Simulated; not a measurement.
# Geometry relaxation of C4H6F2Sn

C4H6F2Sn, computed with RKS PBE0-D4/def2-TZVP.

The geometry: PBE-D4/def2-SVP start. Figures and captions count atoms from 1; the log counts them from 0 in places.

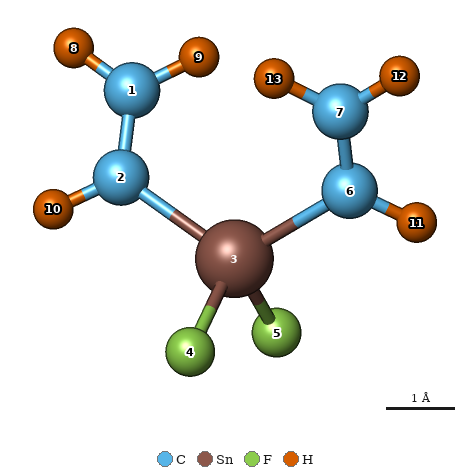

**Figure 1.** The starting structure (ball-and-stick view, seen at a tilt; atoms are numbered from 1 in the order of the input). Sticks mark near contacts. Bond lengths as drawn: C–C 1.35 Å, C–H 1.10 to 1.11 Å, C–Sn 2.14 Å and F–Sn 1.96 Å.

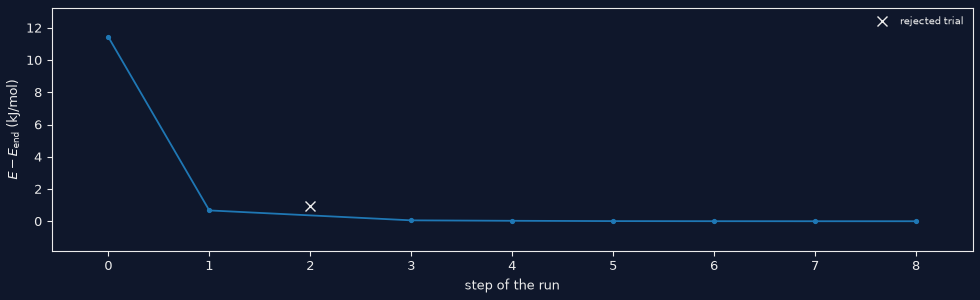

**Figure 2.** Progress of the relaxation, step by step (the first geometry is step 0 here and step 1 in the log).

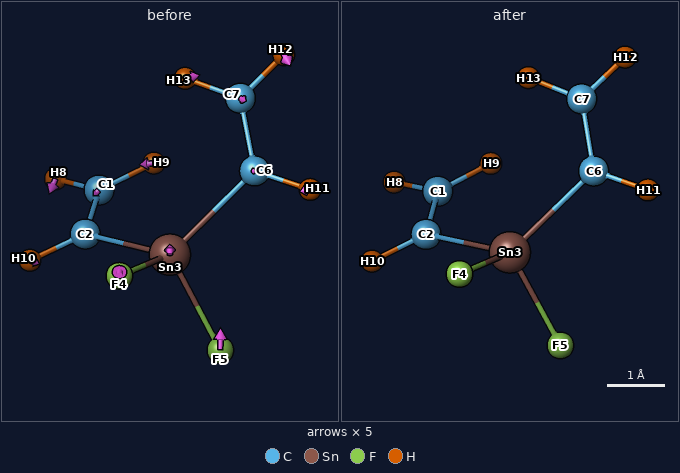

**Figure 3.** Before (left) and after (right) the relaxation, at one scale (ball-and-stick view, seen at a tilt). The pink arrows give the displacements, magnified 5 times. F5 moves most after the best rigid fit: 0.085 Å. Largest moves by element: F 0.085 Å, H 0.066 Å, Sn 0.048 Å, C 0.033 Å. Among the contacts that change: Sn3–F4 1.960 → 1.917 Å, C2–Sn3 2.139 → 2.104 Å, C1–C2 1.346 → 1.327 Å, C1–H8 1.105 → 1.087 Å. Among the angles that change: C2–Sn3–C6 117.7° → 119.8°. After 8 geometry steps the energy has fallen by 11.4 kJ/mol. The largest force component goes from 0.77 to 0.0031 eV/Å. The line search rejected the trial step at point 2 (counted from 0) and went back. (Atoms are counted from 1 in the order of the input.)

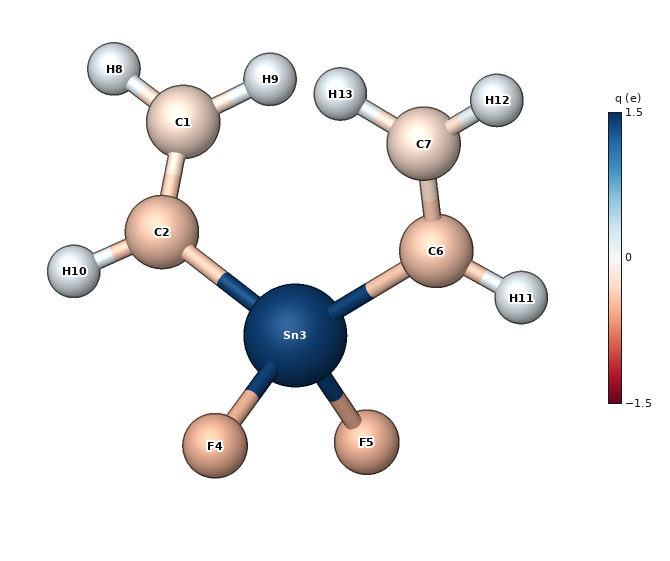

**Figure 4.** Mulliken charges, as the colour of each atom (ball-and-stick view, seen at a tilt; atoms are numbered from 1 in the order of the input). By element: C −0.40 to −0.24, Sn +1.40, F −0.49 and H +0.14 to +0.15 e.

The input and output of the run follow.

Input:
```yaml
crystal:
  periodic: [false, false, false]
  atoms:
    - {symbol: C, position_ang: [1.673561, 0.004973, 1.456163]}
    - {symbol: C, position_ang: [1.128075, 1.119389, 0.935339]}
    - {symbol: Sn, position_ang: [-0.098473, 1.032841, -0.815367]}
    - {symbol: F, position_ang: [-1.346218, 2.542538, -0.746766]}
    - {symbol: F, position_ang: [0.954711, 1.467397, -2.409536]}
    - {symbol: C, position_ang: [-1.150498, -0.789587, -1.202203]}
    - {symbol: C, position_ang: [-1.517299, -1.605000, -0.197192]}
    - {symbol: H, position_ang: [2.303435, 0.041723, 2.363375]}
    - {symbol: H, position_ang: [1.527834, -0.994534, 1.009966]}
    - {symbol: H, position_ang: [1.287725, 2.107826, 1.400847]}
    - {symbol: H, position_ang: [-1.374768, -1.038840, -2.253613]}
    - {symbol: H, position_ang: [-2.061633, -2.547387, -0.388452]}
    - {symbol: H, position_ang: [-1.306051, -1.376139, 0.862039]}
basis:
  gaussian: {orbitals: def2-TZVP}
hamiltonian: {xc: pbe0, dispersion: d4}
relax: {f_tol: 0.005, max_steps: 150}
```

Launch command:
```bash
dft run in.yaml --threads 4 --pin off --events-out ev --progress --plain --max-ram 11315MiB
```

Output:
```
Functional definition: PBE0
  name "PBE0"
  cite "Adamo & Barone, J. Chem. Phys. 110, 6158 (1999) doi:10.1063/1.478522"
  cite "Perdew, Burke & Ernzerhof, Phys. Rev. Lett. 77, 3865 (1996) doi:10.1103/PhysRevLett.77.3865"
  parent pbe
  parameter a = 0.25
  parameter kappa = 0.804
  parameter beta = 0.06672455060314922
  exchange = (1 - a)*pbe_x(kappa = kappa, mu = beta*pi^2/3) + a*exact_x
  correlation = pbe_c(beta = beta)
1757 factors; their error is unknown
mean field evaluation 1: about -15491.9033 eV, gradient 8.0e1 eV
mean field evaluation 2: about -15480.9052 eV, gradient 1.1e2 eV
mean field evaluation 4: about -15504.7797 eV, gradient 5.8e0 eV
mean field evaluation 8: about -15504.8438 eV, gradient 1.7e-1 eV
mean field evaluation 16: about -15504.9254 eV, gradient 1.5e-3 eV
mean field -15504.92536613 eV, -569.7954975895 hartree, gradient 2.2e-5 eV, S^2 0.000000; 0 other end points of the search recorded, 0 dependent functions left out
the calculation of the forces begins
reference -15504.92540781 eV, -569.7954991210 hartree; 35, 35 occupied and 237, 237 virtual orbitals, 1757 factors
relax step   1: F+E_penalty+E_count = -15505.19099901 eV  Δ(F+E_penalty+E_count) = +0.000e0 eV  max|allowed force component| = 7.683e-1 eV/Å  Δτ_max = 0.0000 Å  (31 SCF iters, accepted)
these checks for a lower state are left out or cut short: starts, cluster_reference, orbital_swaps, neighbouring_geometries, increment
1757 factors; their error is unknown
mean field -15505.03399109 eV, -569.7994894830 hartree, gradient 1.2e-5 eV, S^2 0.000000; 0 other end points of the search recorded, 0 dependent functions left out
the calculation of the forces begins
reference -15505.03403255 eV, -569.7994910067 hartree; 35, 35 occupied and 237, 237 virtual orbitals, 1757 factors
relax step   2: F+E_penalty+E_count = -15505.30251291 eV  Δ(F+E_penalty+E_count) = -1.115e-1 eV  max|allowed force component| = 2.272e-1 eV/Å  Δτ_max = 0.0797 Å  (33 SCF iters, accepted)
these checks for a lower state are left out or cut short: starts, cluster_reference, orbital_swaps, neighbouring_geometries, increment
1757 factors; their error is unknown
mean field evaluation 32: about -15505.0315 eV, gradient 5.0e-3 eV
mean field -15505.03149853 eV, -569.7993978832 hartree, gradient 1.2e-5 eV, S^2 0.000000; 0 other end points of the search recorded, 0 dependent functions left out
the calculation of the forces begins
reference -15505.03154002 eV, -569.7993994079 hartree; 35, 35 occupied and 237, 237 virtual orbitals, 1757 factors
relax step   3: F+E_penalty+E_count = -15505.29943928 eV  Δ(F+E_penalty+E_count) = +3.074e-3 eV  max|allowed force component| = 3.068e-1 eV/Å  Δτ_max = 0.0441 Å  (33 SCF iters, rejected (line search))
these checks for a lower state are left out or cut short: starts, cluster_reference, orbital_swaps, neighbouring_geometries, increment
1757 factors; their error is unknown
mean field -15505.04087332 eV, -569.7997424004 hartree, gradient 1.2e-5 eV, S^2 0.000000; 0 other end points of the search recorded, 0 dependent functions left out
the calculation of the forces begins
reference -15505.04091477 eV, -569.7997439235 hartree; 35, 35 occupied and 237, 237 virtual orbitals, 1757 factors
relax step   4: F+E_penalty+E_count = -15505.30889623 eV  Δ(F+E_penalty+E_count) = -6.383e-3 eV  max|allowed force component| = 3.439e-2 eV/Å  Δτ_max = 0.0213 Å  (33 SCF iters, accepted)
these checks for a lower state are left out or cut short: starts, cluster_reference, orbital_swaps, neighbouring_geometries, increment
1757 factors; their error is unknown
mean field -15505.04145679 eV, -569.7997638424 hartree, gradient 1.2e-5 eV, S^2 0.000000; 0 other end points of the search recorded, 0 dependent functions left out
the calculation of the forces begins
reference -15505.04149824 eV, -569.7997653658 hartree; 35, 35 occupied and 237, 237 virtual orbitals, 1757 factors
relax step   5: F+E_penalty+E_count = -15505.30918422 eV  Δ(F+E_penalty+E_count) = -2.880e-4 eV  max|allowed force component| = 1.479e-2 eV/Å  Δτ_max = 0.0099 Å  (33 SCF iters, accepted)
these checks for a lower state are left out or cut short: starts, cluster_reference, orbital_swaps, neighbouring_geometries, increment
1757 factors; their error is unknown
mean field -15505.04198130 eV, -569.7997831177 hartree, gradient 1.2e-5 eV, S^2 0.000000; 0 other end points of the search recorded, 0 dependent functions left out
the calculation of the forces begins
reference -15505.04202276 eV, -569.7997846415 hartree; 35, 35 occupied and 237, 237 virtual orbitals, 1757 factors
relax step   6: F+E_penalty+E_count = -15505.30938288 eV  Δ(F+E_penalty+E_count) = -1.987e-4 eV  max|allowed force component| = 1.028e-2 eV/Å  Δτ_max = 0.0142 Å  (33 SCF iters, accepted)
these checks for a lower state are left out or cut short: starts, cluster_reference, orbital_swaps, neighbouring_geometries, increment
1757 factors; their error is unknown
mean field -15505.04226072 eV, -569.7997933864 hartree, gradient 1.2e-5 eV, S^2 0.000000; 0 other end points of the search recorded, 0 dependent functions left out
the calculation of the forces begins
reference -15505.04230219 eV, -569.7997949105 hartree; 35, 35 occupied and 237, 237 virtual orbitals, 1757 factors
relax step   7: F+E_penalty+E_count = -15505.30944106 eV  Δ(F+E_penalty+E_count) = -5.818e-5 eV  max|allowed force component| = 7.154e-3 eV/Å  Δτ_max = 0.0104 Å  (33 SCF iters, accepted)
these checks for a lower state are left out or cut short: starts, cluster_reference, orbital_swaps, neighbouring_geometries, increment
1757 factors; their error is unknown
mean field evaluation 64: about -15504.9661 eV, gradient 5.3e-4 eV
mean field -15505.04242960 eV, -569.7997995927 hartree, gradient 1.2e-5 eV, S^2 0.000000; 0 other end points of the search recorded, 0 dependent functions left out
the calculation of the forces begins
reference -15505.04247108 eV, -569.7998011171 hartree; 35, 35 occupied and 237, 237 virtual orbitals, 1757 factors
relax step   8: F+E_penalty+E_count = -15505.30946519 eV  Δ(F+E_penalty+E_count) = -2.412e-5 eV  max|allowed force component| = 5.161e-3 eV/Å  Δτ_max = 0.0052 Å  (33 SCF iters, accepted)
these checks for a lower state are left out or cut short: starts, cluster_reference, orbital_swaps, neighbouring_geometries, increment
1757 factors; their error is unknown
mean field -15505.04243910 eV, -569.7997999416 hartree, gradient 1.2e-5 eV, S^2 0.000000; 0 other end points of the search recorded, 0 dependent functions left out
the calculation of the forces begins
reference -15505.04248058 eV, -569.7998014660 hartree; 35, 35 occupied and 237, 237 virtual orbitals, 1757 factors
relax step   9: F+E_penalty+E_count = -15505.30947120 eV  Δ(F+E_penalty+E_count) = -6.017e-6 eV  max|allowed force component| = 3.065e-3 eV/Å  Δτ_max = 0.0015 Å  (34 SCF iters, accepted)
1757 factors; their error is unknown
mean field evaluation 96: about -15505.0424 eV, gradient 2.1e-3 eV
mean field -15505.04243910 eV, -569.7997999416 hartree, gradient 1.2e-5 eV, S^2 0.000000; 1 other end points of the search recorded, 0 dependent functions left out
the calculation of the forces begins
reference -15505.04248058 eV, -569.7998014660 hartree; 35, 35 occupied and 237, 237 virtual orbitals, 1757 factors
Total energy: -15505.30951268 eV, -569.8096147148 hartree
Atom 0 at     1.683195     0.036100     1.461528 Å, force     0.002330    -0.000710    -0.001664 eV/Å
Atom 1 at     1.128184     1.114594     0.922338 Å, force    -0.000426    -0.000744     0.000890 eV/Å
Atom 2 at    -0.094831     0.995626    -0.785493 Å, force     0.000009    -0.001114     0.002067 eV/Å
Atom 3 at    -1.294894     2.488475    -0.710500 Å, force    -0.001234     0.002064     0.000336 eV/Å
Atom 4 at     0.917004     1.408553    -2.360309 Å, force     0.001199     0.000030    -0.001842 eV/Å
Atom 5 at    -1.154597    -0.775581    -1.193133 Å, force     0.001033    -0.001648    -0.000050 eV/Å
Atom 6 at    -1.530849    -1.604206    -0.226850 Å, force    -0.003065     0.000782     0.001481 eV/Å
Atom 7 at     2.314546     0.103613     2.343940 Å, force    -0.000934    -0.000001     0.000734 eV/Å
Atom 8 at     1.547379    -0.961589     1.053464 Å, force    -0.001019     0.000592     0.000338 eV/Å
Atom 9 at     1.290116     2.094576     1.361419 Å, force    -0.000470     0.000595    -0.000687 eV/Å
Atom 10 at    -1.382594    -1.000864    -2.230749 Å, force     0.000184     0.000708    -0.000650 eV/Å
Atom 11 at    -2.078278    -2.517973    -0.444045 Å, force     0.000760    -0.000365    -0.000048 eV/Å
Atom 12 at    -1.323979    -1.416123     0.822990 Å, force     0.001630    -0.000188    -0.000905 eV/Å
Dipole moment:     0.077295    -0.786445     0.619036 e Å
```

Trajectory as extended XYZ (Å, eV, eV/Å), 8 of the 9 frames kept, from step=1 to step=9:
```
13
Properties=species:S:1:pos:R:3:forces:R:3 step=1 energy=-15505.19100
C     1.6736    0.0050    1.4562   -0.2053   0.4199  -0.1770
C     1.1281    1.1194    0.9353    0.2267  -0.3476   0.2448
Sn   -0.0985    1.0328   -0.8154   -0.0416   0.4412  -0.3451
F    -1.3462    2.5425   -0.7468    0.6238  -0.7333  -0.0278
F     0.9547    1.4674   -2.4095   -0.5271  -0.2178   0.7683
C    -1.1505   -0.7896   -1.2022   -0.1612  -0.3204   0.2967
C    -1.5173   -1.6050   -0.1972    0.1180   0.2900  -0.3623
H     2.3034    0.0417    2.3634   -0.3419  -0.0065  -0.5002
H     1.5278   -0.9945    1.0100    0.0782   0.5584   0.2350
H     1.2877    2.1078    1.4008   -0.0602  -0.5795  -0.2310
H    -1.3748   -1.0388   -2.2536    0.1016   0.0989   0.5909
H    -2.0616   -2.5474   -0.3885    0.3012   0.5158   0.0897
H    -1.3061   -1.3761    0.8620   -0.1123  -0.1192  -0.5821
13
Properties=species:S:1:pos:R:3:forces:R:3 step=2 energy=-15505.30251
C     1.6549    0.0189    1.4439    0.1201   0.0666   0.0282
C     1.1102    1.1160    0.9256    0.1169  -0.0390   0.1489
Sn   -0.0946    0.9945   -0.7846   -0.0419   0.2272  -0.1690
F    -1.3083    2.4804   -0.7155    0.0340  -0.0364  -0.0052
F     0.9281    1.4176   -2.3534   -0.0262  -0.0117   0.0469
C    -1.1391   -0.7746   -1.1974   -0.0929  -0.1641   0.0138
C    -1.5112   -1.5826   -0.2088   -0.0148  -0.0754  -0.0638
H     2.2974    0.0649    2.3257   -0.1178  -0.0336  -0.1190
H     1.5164   -0.9702    1.0054    0.0001   0.1291   0.0946
H     1.2799    2.0946    1.3760   -0.0273  -0.1669  -0.0456
H    -1.3616   -1.0181   -2.2366    0.0310   0.0108   0.1627
H    -2.0476   -2.5129   -0.4052    0.0558   0.1402   0.0511
H    -1.3040   -1.3632    0.8395   -0.0369  -0.0467  -0.1436
13
Properties=species:S:1:pos:R:3:forces:R:3 step=3 energy=-15505.29944 accepted=F
C     1.6957    0.0295    1.4312   -0.3068  -0.0523   0.2592
C     1.1228    1.1114    0.9173    0.0572   0.0156  -0.0070
Sn   -0.0954    1.0013   -0.7910    0.0505  -0.0170  -0.0083
F    -1.3059    2.4847   -0.7204   -0.0146   0.0115   0.0034
F     0.9236    1.4232   -2.3573    0.0052   0.0099  -0.0345
C    -1.1360   -0.7799   -1.1907    0.0025  -0.0182  -0.0040
C    -1.5112   -1.5974   -0.2145   -0.1301   0.0385  -0.0146
H     2.2896    0.0796    2.3420    0.0852   0.0157  -0.1084
H     1.5276   -0.9679    1.0324    0.1369   0.0413  -0.0821
H     1.2645    2.0851    1.3766    0.0476  -0.0005  -0.0040
H    -1.3653   -1.0114   -2.2262   -0.0297  -0.0121  -0.0062
H    -2.0859   -2.4987   -0.4171    0.0845  -0.0181   0.0007
H    -1.3037   -1.3943    0.8322    0.0115  -0.0143   0.0060
13
Properties=species:S:1:pos:R:3:forces:R:3 step=4 energy=-15505.30890
C     1.6685    0.0232    1.4470    0.0062   0.0344  -0.0050
C     1.1176    1.1118    0.9228    0.0044  -0.0258   0.0122
Sn   -0.0958    1.0023   -0.7906    0.0005   0.0257  -0.0211
F    -1.3066    2.4870   -0.7206    0.0066  -0.0009  -0.0004
F     0.9249    1.4229   -2.3580   -0.0064  -0.0003   0.0003
C    -1.1415   -0.7768   -1.1921   -0.0064  -0.0134   0.0232
C    -1.5176   -1.5904   -0.2125    0.0035   0.0049  -0.0311
H     2.2988    0.0744    2.3312   -0.0053  -0.0022   0.0025
H     1.5305   -0.9668    1.0209    0.0035  -0.0001   0.0079
H     1.2769    2.0862    1.3744    0.0119  -0.0037   0.0094
H    -1.3624   -1.0165   -2.2277   -0.0118  -0.0109   0.0013
H    -2.0612   -2.5100   -0.4141    0.0025  -0.0021   0.0008
H    -1.3118   -1.3822    0.8338   -0.0092  -0.0057   0.0002
13
Properties=species:S:1:pos:R:3:forces:R:3 step=6 energy=-15505.30938
C     1.6776    0.0304    1.4545    0.0032  -0.0001   0.0024
C     1.1242    1.1129    0.9217    0.0007  -0.0032   0.0102
Sn   -0.0953    1.0000   -0.7886   -0.0031   0.0078  -0.0103
F    -1.2981    2.4911   -0.7150    0.0047  -0.0051   0.0015
F     0.9182    1.4160   -2.3619   -0.0038  -0.0033   0.0048
C    -1.1495   -0.7755   -1.1920    0.0012  -0.0099   0.0018
C    -1.5258   -1.5979   -0.2203   -0.0029  -0.0027  -0.0002
H     2.3061    0.0906    2.3396   -0.0006   0.0034  -0.0007
H     1.5429   -0.9643    1.0388   -0.0015   0.0010  -0.0020
H     1.2838    2.0895    1.3691    0.0015   0.0016  -0.0035
H    -1.3722   -1.0106   -2.2286   -0.0012   0.0057   0.0007
H    -2.0687   -2.5159   -0.4314    0.0001   0.0015  -0.0036
H    -1.3229   -1.4011    0.8287    0.0018   0.0032  -0.0011
13
Properties=species:S:1:pos:R:3:forces:R:3 step=7 energy=-15505.30944
C     1.6808    0.0340    1.4588    0.0037  -0.0065   0.0016
C     1.1257    1.1139    0.9224    0.0063   0.0031   0.0027
Sn   -0.0951    0.9980   -0.7872    0.0000  -0.0050   0.0025
F    -1.2953    2.4907   -0.7112   -0.0001  -0.0016  -0.0015
F     0.9164    1.4109   -2.3623    0.0002   0.0010   0.0017
C    -1.1513   -0.7759   -1.1927   -0.0072  -0.0028  -0.0024
C    -1.5287   -1.6017   -0.2244   -0.0025  -0.0043   0.0062
H     2.3116    0.0989    2.3419   -0.0026   0.0022  -0.0001
H     1.5456   -0.9628    1.0482   -0.0019   0.0027  -0.0021
H     1.2876    2.0923    1.3650   -0.0028   0.0007  -0.0039
H    -1.3780   -1.0055   -2.2298    0.0028   0.0054   0.0007
H    -2.0752   -2.5167   -0.4394    0.0025   0.0012  -0.0025
H    -1.3236   -1.4109    0.8253    0.0016   0.0039  -0.0030
13
Properties=species:S:1:pos:R:3:forces:R:3 step=8 energy=-15505.30947
C     1.6834    0.0360    1.4608   -0.0004  -0.0052   0.0030
C     1.1281    1.1147    0.9222    0.0021   0.0001   0.0018
Sn   -0.0948    0.9959   -0.7857    0.0006  -0.0020   0.0023
F    -1.2948    2.4888   -0.7102   -0.0021   0.0026   0.0001
F     0.9165    1.4087   -2.3608    0.0019   0.0006  -0.0026
C    -1.1542   -0.7756   -1.1931   -0.0026  -0.0025  -0.0004
C    -1.5312   -1.6036   -0.2266    0.0007  -0.0049   0.0045
H     2.3136    0.1031    2.3442    0.0008   0.0011  -0.0018
H     1.5481   -0.9616    1.0525   -0.0010   0.0023  -0.0009
H     1.2899    2.0942    1.3624   -0.0029   0.0005  -0.0029
H    -1.3818   -1.0021   -2.2306    0.0025   0.0035  -0.0001
H    -2.0777   -2.5180   -0.4437   -0.0007   0.0020  -0.0004
H    -1.3249   -1.4154    0.8234    0.0010   0.0020  -0.0027
13
Properties=species:S:1:pos:R:3:forces:R:3 step=9 energy=-15505.30947
C     1.6832    0.0361    1.4615    0.0023  -0.0007  -0.0017
C     1.1282    1.1146    0.9223   -0.0004  -0.0007   0.0009
Sn   -0.0948    0.9956   -0.7855    0.0000  -0.0011   0.0021
F    -1.2949    2.4885   -0.7105   -0.0012   0.0021   0.0003
F     0.9170    1.4086   -2.3603    0.0012   0.0000  -0.0018
C    -1.1546   -0.7756   -1.1931    0.0010  -0.0016  -0.0001
C    -1.5308   -1.6042   -0.2268   -0.0031   0.0008   0.0015
H     2.3145    0.1036    2.3439   -0.0009   0.0000   0.0007
H     1.5474   -0.9616    1.0535   -0.0010   0.0006   0.0003
H     1.2901    2.0946    1.3614   -0.0005   0.0006  -0.0007
H    -1.3826   -1.0009   -2.2307    0.0002   0.0007  -0.0006
H    -2.0783   -2.5180   -0.4440    0.0008  -0.0004   0.0000
H    -1.3240   -1.4161    0.8230    0.0016  -0.0002  -0.0009
```

Summary:

| quantity | value |
| --- | --- |
| outcome | converged |
| total energy | −15505.3095 eV |
| mean-field energy | −15505.0425 eV |
| dispersion energy | −0.2670 eV |
| SCF solution under orbital rotations | stable |
| largest force (length of the vector) at the end | 0.003 eV/Å |
| dipole moment | 4.82 D |
| hardware | 4 threads of AMD EPYC, 31 GiB of memory available, shared host |
| wall time | 2 min (CPU time 7.6 min) |
| peak memory | 0.99 GiB |
